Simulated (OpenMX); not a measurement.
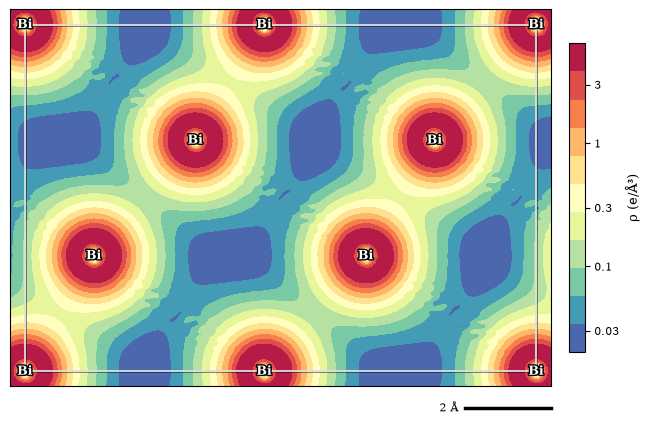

*Bi. Valence pseudo-density on the (110) plane of the conventional cell.*

Space group R-3m.

All numbers below come from Kohn-Sham DFT of a periodic cell, PBE, OpenMX 2013 PBE set (OpenMX).

### Describe what can be read from this map.

The section cuts through Bi sites. Bi–Bi (3.11 Å): the density is about 0.26 e/Å³ at the midpoint. Between the atoms the lowest density in this plane is 0.02 e/Å³.

Run time: the PBE single point behind this (2 atoms in its input) took 1.7 min (wall time) on one thread of Arm Neoverse V2. Launch command: `openmx Bi.dat -nt 1 > Bi.std`. The host was shared, so the time is rough.
